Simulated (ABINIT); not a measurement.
In: optical-spectrum calculation (part 1 of 2)

In (I4/mmm, 1 atom in the cell), computed with Kohn-Sham DFT of a periodic cell, LDA, HGH LDA, no spin polarisation (ABINIT 10.8.3).

The structure derives from an entry of the Crystallography Open Database.

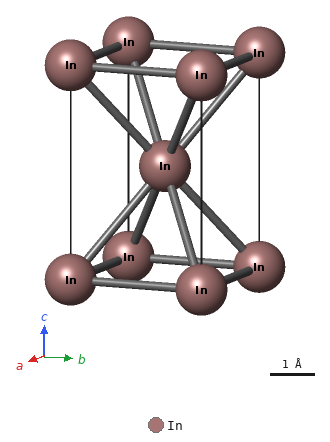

Figure 1. The input geometry (ball-and-stick view of the cell 2 times as large as that of the calculation, set on its symmetry axes, seen slightly off an axis). An atom can appear more than once, as a periodic image. Near neighbours in the periodic cell (some may lie outside the picture): In has 12 In at 3.25 to 3.38 Å.

**Input file**
```
# Datasets
ndtset 3

# Pseudopotentials
pp_dirpath "./"
pseudos "In.hgh"

# Structure
acell 3.376906444 3.376906444 3.376906444 Angstrom
rprim
    -0.4813488401     0.4813488401     0.7325343598
     0.4813488401    -0.4813488401     0.7325343598
     0.4813488401     0.4813488401    -0.7325343598
ntypat 1
znucl 49
natom 1
typat 1
xred
            0.0            0.0            0.0

# Plane-wave basis
ecut 380.959407 eV

# k points
ngkpt 18 18 18
nshiftk 1
shiftk 0.0 0.0 0.0
istwfk *1

# Exchange and correlation
ixc 7

# Bands and occupations
occopt 6
tsmear 0.00499791

# SCF cycle
nstep 80

# Output
iomode 3
prteig 0
prtebands 0

# Dataset 1: ground state
nband1 6
tolvrs1 1.0e-12
prtden1 1
prtwf1 0
kptopt1 1

# Dataset 2: empty bands at fixed density
iscf2 -3
getden2 1
nband2 14
nbdbuf2 4
tolwfr2 1.0e-12
nstep2 120
prtden2 0
kptopt2 1

# Dataset 3: wave functions and velocity matrix elements in the full zone
optdriver3 8
wfk_task3 "wfk_optics_fullbz"
getwfk3 2
nband3 10
kptopt3 1
prtevk3 1
inclvkb3 2
```

**File optic.abi**
```
&FILES
 ddkfile_1 = 'runo_DS3_1_EVK.nc',
 ddkfile_2 = 'runo_DS3_2_EVK.nc',
 ddkfile_3 = 'runo_DS3_3_EVK.nc',
 wfkfile = 'runo_DS3_WFK.nc'
/
&PARAMETERS
 broadening = 0.005512,
 domega = 0.002,
 maxomega = 0.8,
 scissor = 0.000000,
 tolerance = 0.002
/
&COMPUTATIONS
 num_lin_comp = 2,
 lin_comp = 11,33,
 num_nonlin_comp = 0
/
```

Machine: 1 thread of Arm Neoverse V2, 112 GiB of memory available, shared host.

Command:
```bash
abinit run.abi > log 2>&1
optic optic.abi > optic.log 2>&1
```

**Output**
```
.Version 10.8.3 of ABINIT
 DATASET    1 : space group I4/m m m (#139); Bravais tI (body-center tetrag.)
================================================================================
 Values of the parameters that define the memory need for DATASET  1.
     intxc =       0    ionmov =       0      iscf =       7    lmnmax =       6
     lnmax =       6     mgfft =      24  mpssoang =       3    mqgrid =    3001
     natom =       1  nloc_mem =       1    nspden =       1   nspinor =       1
    nsppol =       1      nsym =      16    n1xccc =       0    ntypat =       1
    occopt =       6   xclevel =       1
       mpw =         457          nfft =       13824          nkpt =         480
================================================================================
================================================================================

 DATASET    2 : space group I4/m m m (#139); Bravais tI (body-center tetrag.)
================================================================================
 Values of the parameters that define the memory need for DATASET  2.
     intxc =       0    ionmov =       0      iscf =      -3    lmnmax =       6
     lnmax =       6     mgfft =      24  mpssoang =       3    mqgrid =    3001
     natom =       1  nloc_mem =       1    nspden =       1   nspinor =       1
    nsppol =       1      nsym =      16    n1xccc =       0    ntypat =       1
    occopt =       6   xclevel =       1
       mpw =         457          nfft =       13824          nkpt =         480
================================================================================
================================================================================

 DATASET    3 : space group I4/m m m (#139); Bravais tI (body-center tetrag.)
================================================================================
 Values of the parameters that define the memory need for DATASET  3.
     intxc =       0    ionmov =       0      iscf =       7    lmnmax =       6
     lnmax =       6     mgfft =      24  mpssoang =       3    mqgrid =    3001
     natom =       1  nloc_mem =       1    nspden =       1   nspinor =       1
    nsppol =       1      nsym =      16    n1xccc =       0    ntypat =       1
    occopt =       6   xclevel =       1
       mpw =         457          nfft =       13824          nkpt =         480
================================================================================
================================================================================

--------------------------------------------------------------------------------
------------- Echo of variables that govern the present computation ------------
--------------------------------------------------------------------------------
 -outvars: echo values of preprocessed input variables --------
            acell      6.3814283320E+00  6.3814283320E+00  6.3814283320E+00 Bohr
              amu      1.14820000E+02
             ecut      1.40000000E+01 Hartree
           getden1          0
           getden2          1
           getden3          0
           getwfk1          0
           getwfk2          0
           getwfk3          2
             iscf1          7
             iscf2         -3
             iscf3          7
                       outvar_i_n : Printing only first  50 k-points.
              ixc           7
           jdtset        1    2    3
                       outvar_i_n : Printing only first  50 k-points.
         kptrlatt       18    0    0      0   18    0      0    0   18
          kptrlen      1.10580953E+02
            natom           1
            nband1          6
            nband2         14
            nband3         10
           nbdbuf1          0
           nbdbuf2          4
           nbdbuf3          0
           ndtset           3
            ngfft          24      24      24
             nkpt         480
            nstep1         80
            nstep2        120
            nstep3         80
             nsym          16
           ntypat           1
                       prtocc : prtvol=0, do not print more k-points.
                       prtocc : prtvol=0, do not print more k-points.
                       prtocc : prtvol=0, do not print more k-points.
           occopt           6
        optdriver1          0
        optdriver2          0
        optdriver3          8
           prtden1          1
           prtden2          0
           prtden3          1
        prtebands           0
           prteig           0
           prtevk1          0
           prtevk2          0
           prtevk3          1
            prtwf1          0
            prtwf2          1
            prtwf3          1
            rprim     -4.8134884010E-01  4.8134884010E-01  7.3253435980E-01
                       4.8134884010E-01 -4.8134884010E-01  7.3253435980E-01
                       4.8134884010E-01  4.8134884010E-01 -7.3253435980E-01
          spgroup         139
           tolvrs1     1.00000000E-12
           tolvrs2     0.00000000E+00
           tolvrs3     0.00000000E+00
           tolwfr1     0.00000000E+00
           tolwfr2     1.00000000E-12
           tolwfr3     0.00000000E+00
           tsmear      4.99791000E-03 Hartree
            typat      1
         wfk_task1          0
         wfk_task2          0
         wfk_task3          7
                       outvars : Printing only first  50 k-points.
            znucl       49.00000

================================================================================

 chkinp: Checking input parameters for consistency, jdtset=   1.

 chkinp: Checking input parameters for consistency, jdtset=   2.

 chkinp: Checking input parameters for consistency, jdtset=   3.

================================================================================
== DATASET  1 ==================================================================

--- !DatasetInfo
iteration_state: {dtset: 1, }
dimensions: {natom: 1, nkpt: 480, mband: 6, nsppol: 1, nspinor: 1, nspden: 1, mpw: 457, }
cutoff_energies: {ecut:  14.0, pawecutdg:  -1.0, }
electrons: {nelect:   3.00000000E+00, charge:   0.00000000E+00, occopt:   6.00000000E+00, tsmear:   4.99791000E-03, }
meta: {optdriver: 0, ionmov: 0, optcell: 0, iscf: 7, paral_kgb: 0, }
...

 Exchange-correlation functional for the present dataset will be:
  LDA: Perdew-Wang 92 LSD fit to Ceperley-Alder data - ixc=7
  J.P.Perdew and Y.Wang, PRB 45, 13244 (1992)

 Real(R)+Recip(G) space primitive vectors, cartesian coordinates (Bohr,Bohr^-1):
 R(1)= -3.0716931  3.0716931  4.6746155  G(1)=  0.0000000  0.1627767  0.1069607
 R(2)=  3.0716931 -3.0716931  4.6746155  G(2)=  0.1627767  0.0000000  0.1069607
 R(3)=  3.0716931  3.0716931 -4.6746155  G(3)=  0.1627767  0.1627767  0.0000000
 Unit cell volume ucvol=  1.7642557E+02 bohr^3
 Angles (23,13,12)=  1.22452932E+02  1.22452932E+02  8.58014374E+01 degrees

 getcut: wavevector=  0.0000  0.0000  0.0000  ngfft=  24  24  24
         ecut(hartree)=     14.000   => boxcut(ratio)=   2.23717

 getcut : COMMENT -
  Note that boxcut > 2.2 ; recall that boxcut=Gcut(box)/Gcut(sphere) = 2
  is sufficient for exact treatment of convolution.
  Such a large boxcut is a waste : you could raise ecut
  e.g. ecut=   17.517215 Hartrees makes boxcut=2

--- Pseudopotential description ------------------------------------------------
- pspini: atom type   1  psp file is ./In.hgh
  49.00000   3.00000     10605                znucl, zion, pspdat
    3    1    2    0      2001   0.00000      pspcod,pspxc,lmax,lloc,mmax,r2well

 pspatm : COMMENT -
  the projectors are not normalized,
  so that the KB energies are not consistent with
  definition in PRB44, 8503 (1991).
  However, this does not influence the results obtained hereafter.

   5.17760330E+01                                ecore*ucvol(ha*bohr**3)
--------------------------------------------------------------------------------

================================================================================

--- !BeginCycle
iteration_state: {dtset: 1, }
solver: {iscf: 7, nstep: 80, nline: 4, wfoptalg: 0, }
tolerances: {tolvrs: 1.00E-12, }
...

     iter   Etot(hartree)      deltaE(h)  residm     vres2
 ETOT  1  -2.0546549273052    -2.055E+00 2.070E-02 3.741E+00
 ETOT  2  -2.0557341930810    -1.079E-03 9.092E-04 1.615E-01
 ETOT  3  -2.0557411303982    -6.937E-06 2.353E-04 3.370E-03
 ETOT  4  -2.0557417647930    -6.344E-07 3.332E-04 2.716E-05
 ETOT  5  -2.0557417702769    -5.484E-09 6.355E-04 1.155E-07
 ETOT  6  -2.0557417702928    -1.588E-11 4.611E-04 2.570E-09
 ETOT  7  -2.0557417702933    -4.476E-13 1.150E-04 2.970E-11
 ETOT  8  -2.0557417702933    -7.994E-15 5.347E-05 2.549E-13

 At SCF step    8       vres2   =  2.55E-13 < tolvrs=  1.00E-12 =>converged.

 Cartesian components of stress tensor (hartree/bohr^3)
  sigma(1 1)=  1.39102375E-04  sigma(3 2)=  0.00000000E+00
  sigma(2 2)=  1.39102375E-04  sigma(3 1)=  0.00000000E+00
  sigma(3 3)=  1.24150720E-04  sigma(2 1)=  0.00000000E+00
```
